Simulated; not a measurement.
**From J_ij to an ordering temperature, by hand: YTiO3**

Task: from a short table of exchange couplings for YTiO3, derive the molecular field and what follows from it.

Program: an electronic-structure code. Level of theory: PBEsol with U = 3 eV on Ti d; plane-wave spin-polarised DFT, collinear, default PAW files, exchange couplings from one run's states. Results are calculated unless marked as measured.

**What experiment says.**

For YTiO3, orthorhombic GdFeO3-type perovskite (floating-zone single crystal), “Ferromagnetism and Lattice Distortions in the Perovskite YTiO3” (2008, arxiv:0812.1533) gives, by capacitive dilatometry: ordering temperature (Curie temperature from extremum of slope of thermal expansion …) 26.8 ± 0.05 K.

In doubt: couplings from runs with rigid moments are approximate, which bears on exchange couplings and what follows from them.

**1. Set-up**

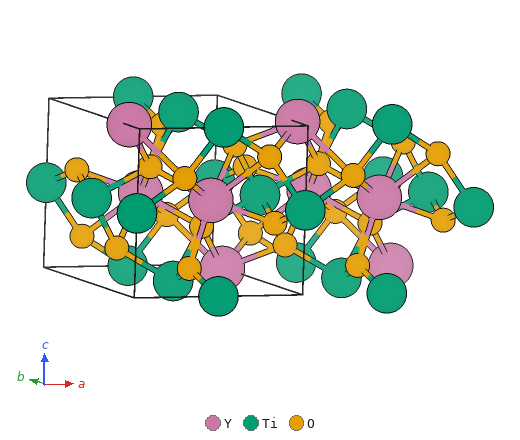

The starting structure, seen slightly off an axis (yttrium pink, titanium teal, oxygen orange). 2×1×1 cells are drawn. Some periodic images of atoms are drawn too.

**2. Given**

Contents of input.yaml:

```yaml
crystal:
  lattice:
    - [5.6901, 0.0, 0.0]
    - [0.0, 7.613, 0.0]
    - [0.0, 0.0, 5.3381]
  atoms:
    - { symbol: "Y", position: [0.07339, 0.25, 0.97895] }
    - { symbol: "Y", position: [0.42661, 0.75, 0.47895] }
    - { symbol: "Y", position: [0.57339, 0.25, 0.52105] }
    - { symbol: "Y", position: [0.92661, 0.75, 0.02105] }
    - { symbol: Ti, position: [0.5, 0.0, 0.0], spin: 0.7 }
    - { symbol: Ti, position: [0.0, 0.0, 0.5], spin: 0.7 }
    - { symbol: Ti, position: [0.0, 0.5, 0.5], spin: 0.7 }
    - { symbol: Ti, position: [0.5, 0.5, 0.0], spin: 0.7 }
    - { symbol: O, position: [0.45736, 0.25, 0.1209] }
    - { symbol: O, position: [0.04264, 0.75, 0.6209] }
    - { symbol: O, position: [0.95736, 0.25, 0.3791] }
    - { symbol: O, position: [0.54264, 0.75, 0.8791] }
    - { symbol: O, position: [0.30942, 0.05824, 0.69031] }
    - { symbol: O, position: [0.19058, 0.94176, 0.19031] }
    - { symbol: O, position: [0.80942, 0.44176, 0.80969] }
    - { symbol: O, position: [0.69058, 0.55824, 0.30969] }
    - { symbol: O, position: [0.69058, 0.94176, 0.30969] }
    - { symbol: O, position: [0.80942, 0.05824, 0.80969] }
    - { symbol: O, position: [0.19058, 0.55824, 0.19031] }
    - { symbol: O, position: [0.30942, 0.44176, 0.69031] }
magnetization:
  spin_polarized: true
kpoints:
  mp_grid: { grid: [6, 4, 6] }
  band_path:
    path:
      - [0.0, 0.0, 0.0]
      - [0.5, 0.0, 0.0]
      - [0.5, 0.5, 0.0]
      - [0.0, 0.0, 0.0]
      - [0.0, 0.0, 0.5]
      - [0.5, 0.5, 0.5]
      - [0.0, 0.5, 0.0]
    npoints: 11
hamiltonian:
  xc: pbesol
  hubbard:
    sites: [{ species: Ti, l: d, u_eff: 3.0, starting_ns: occupation_matrices }]
    projectors: ortho-atomic
scf:
  occupations: { method: fermi_dirac, width: 0.02 }
  lower_state_search: "off"
output:
  write_bands: true
  eigenstates:
    nscf_kmesh: { grid: [8, 6, 8] }
    top_band: c164
    exchange_couplings: { magnetic: [{ species: Ti }] }
checkpoint:
  read: ground.run
```

On the command line:

```
dft run input.yaml --threads 32 --pin off --max-ram 92160MiB --backend cuda --events-out ev --progress --plain --runs-dir out --max-vram 78GiB
```

Numbers of over 12 decimals in the logs are rounded to 6 here.

Log:

```text
Warning: checkpoint.read: this deck types DFT+U occupations (hamiltonian.hubbard.sites[].starting_ns) that are not shown to be those of the saved run. The run lays them and its moments on the saved charge alone, without the saved matrices and orbitals. Where it can, it adopts starting moments for atoms that the deck gives none. It can end on another state than the saved one. A deck that types no starting_ns takes the saved state as far as its other differences allow
[...]
k-point 47 ↓: bands = ["-44.1339", "-44.1339", "-44.1339", "-44.1339", "-29.5020", "-29.5020", "-29.5020", "-29.5020", "-21.2531", "-21.2531", "-21.2531", "-21.2531", "-20.2647", "-20.2647", "-20.2647", "-20.2647", "-20.1719", "-20.1719", "-20.1719", "-20.1719", "-10.2000", "-10.2000", "-10.2000", "-10.2000", "-9.7813", "-9.7813", "-9.7813", "-9.7813", "-9.5793", "-9.5793", "-9.5793", "-9.5793", "-5.7037", "-5.7037 [...]
Occupation matrices written to <dir>
[key lines of the parts left out:]
SCF converged after 13 iterations
```

Elapsed: 2.9 min, on 1 × NVIDIA GB200 with 32 threads of Arm Neoverse V2, shared host; peak memory 9.9 GiB.

This run about the ferromagnetic state, at constrained moments, gave the couplings below. The convention is E = −Σ J_ij e_i·e_j over ordered pairs of unit vectors, so every pair counts twice and J > 0 favours parallel moments. The Ti atoms that carry the moments see the same couplings, so one of them stands for all; s is +1 for neighbours whose moment is parallel in this state and −1 for opposed ones.

```
distance (Å)  neighbours z   s  J (meV)
        3.81             2  +1    0.964
        3.90             4  +1     1.56
        5.34             2  +1  -0.0553
        5.45             4  +1   0.0695
        5.45             4  +1  0.00556
```

Shells beyond 5.45 Å are left out: from this cut on the running sum stays, over the next shells, within 2.5 % of the sum out to 8.7 Å, so closeness to the program's value is partly built in; the exercise shows the formula.

**3. Mean-field temperature**

Replace the neighbours of one spin by their thermal mean, ⟨e_j⟩ = s_j m ẑ. Since each pair enters the energy twice, the spin feels E = −h e_z with h = 2 J₀ m and J₀ = Σ z s J. A classical unit vector in this field has m = L(h/k_BT), and the Langevin function starts as L(x) ≈ x/3. A solution with m ≠ 0 first appears where 2 J₀/(3 k_BT) = 1.

| distance (Å) | z × s × J | term (meV) | running J₀ (meV) | 2 J₀/3k_B (K) |
| --- | --- | --- | --- | --- |
| 3.81 | 2 × (+1) × (0.964) | 1.93 | 1.93 | 14.9 |
| 3.90 | 4 × (+1) × (1.56) | 6.24 | 8.17 | 63.2 |
| 5.34 | 2 × (+1) × (-0.0553) | -0.111 | 8.06 | 62.3 |
| 5.45 | 4 × (+1) × (0.0695) | 0.278 | 8.34 | 64.5 |
| 5.45 | 4 × (+1) × (0.00556) | 0.0222 | 8.36 | 64.7 |

With k_B = 0.08617 meV/K: T = 2 × 8.358 / (3 × 0.08617) = 64.7 K. The program, summing all shells, gives 65.5 K.

**4. A check against total energies**

The energy of a collinear order is −Σ z s J a spin, with the signs s of that order. Summed by program over every pair out to 8.7 Å, against the free energies of self-consistent runs at a smearing of 0.02 eV (meV a magnetic atom, above «ferro ++++»; q in fractions of the reciprocal vectors of the smallest cell):

| typed order | from the couplings | self-consistent | largest moment (μB) |
| --- | --- | --- | --- |
| antiferro ++−− | 4.02 | 3.54 | 0.66 |
| antiferro q=(1/2,0,1/2) +−+−+−−+ | 8.22 | 7.08 | 0.66 |
| antiferro q=(1/2,0,0) +−+−−+−+ | 10.9 | 9.38 | 0.65 |
| antiferro +−−+ | 13.1 | 11.0 | 0.64 |

**5. Outcome**

- J₀ from the table: 8.36 meV
- mean-field temperature by hand: 64.7 K
- mean-field temperature of the program: 65.5 K

What this shows: The table gives J₀ = 8.36 meV and a mean-field temperature of 64.7 K, 1.2 % from the program's value. Summed by distance, the neighbours at 3.90 Å support the order most, with 6.24 meV. The couplings miss the energies of the other orders by up to 19 %; leaving out the last 1 Å of pairs moves the sums by up to 0.462 meV. Fluctuations lower the estimate: 43.1 K by Tyablikov, against 65.5 K in mean field. Possible causes of the miss against experiment: the U used is a customary value (see the range over U).

Caveats: The temperatures are classical; the common factor (S+1)/S = 3 would raise each of them and widen every miss. In sibling runs with other settings (the kind of rotation, the Hubbard U, the functional and Hund's J; 4 of 7 at rigid moments) the mean-field temperature, where this order stays the lowest by its couplings, runs from 36.3 to 451 K. This exercise is set only for crystals whose listed pairs give the program's mean-field value within 4 %, so that agreement is no test of the method. Temperatures are for classical spins of fixed length. The cell is a database entry; whether it is the phase that this substance takes at low temperature was not checked, so the results belong to this structure alone. The program's own search for lower states was off in the run that this rests on.

Computed beside measured:

| quantity | measured | mean field, by hand | Tyablikov |
| --- | --- | --- | --- |
| ordering temperature (K) | 26.8 | 64.7 (+141.3 %) | 43.1 (+60.9 %) |

Measured values from arxiv:0812.1533 (2008).

Verdict: For the ordering temperature, of the levels listed nearest comes Tyablikov (+60.9 %) and farthest mean field, by hand (+141.3 %). No cell relaxation is part of this session.

[Logs and program files are shortened in this print: banners, set-up blocks, solver, clock and traceback lines can be left out without a mark of their own.]

[Logs are printed without paths, hosts, clocks, repeated set-up lines and the standing remarks that a program may print on its own settings, such as how far it seeks lower states.]

[Hosts, paths, dates, database ids (printed as entryN), source tags and the programs' standing remarks are cut or masked in the printed files.]

[Where a cell is said to come from a database of computed structures, the database is the Materials Project.]
